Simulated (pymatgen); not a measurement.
# X-ray and neutron powder patterns of CsH₃O₂

CsH₃O₂ (space group Amm2, No. 38); a = 4.250 Å, b = 4.425 Å and c = 8.047 Å (computed by DFT). The two patterns below are simulations from the same structure, for X-rays of 0.4959 Å and neutrons of 1.622 Å (without magnetic scattering). The axis d doesn’t depend on the wavelength, so lines of the same planes stand at the same place.

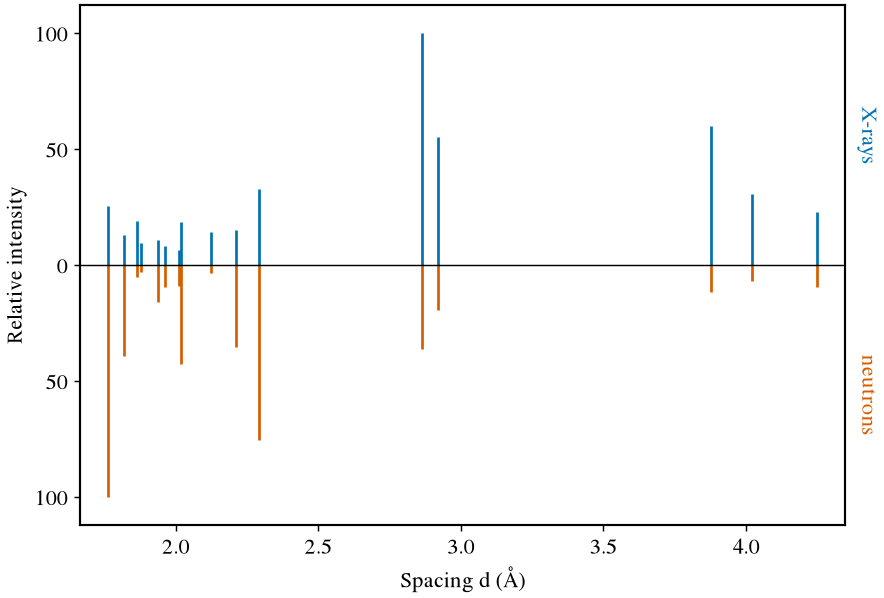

In the range that both cover, (111) (d = 2.865 Å) is the strongest line with X-rays and (122) (d = 1.764 Å) with neutrons. (122) goes from 26 % with X-rays to 100 % with neutrons. (111) goes from 100 % with X-rays to 36 % with neutrons. X-rays scatter from electrons, so Cs with 55 of them outweighs H with 1, and the atoms' scattering falls off towards small d. Neutrons scatter from nuclei, without such a fall-off, and with scattering lengths that have nothing to do with the number of electrons: 5.4 fm for Cs, 5.8 fm for O and −3.7 fm for H. The negative sign of H means a phase opposite to that of the other nuclei. The X-ray pattern was computed with the atoms at rest, the neutron pattern with B factors of 1.0 to 1.6 Å². Both patterns are scaled to their strongest line in the range shown; lines under about 0.5 % are missing. The run says nothing on whether this crystal structure is the stable one.

Run times and hardware (pymatgen, CsH3O2), all on 1 thread of Arm Neoverse V2, shared host:

| run | wall time |
| --- | --- |
| X-ray powder pattern | 1.1 s |
| neutron powder pattern | 1.1 s |
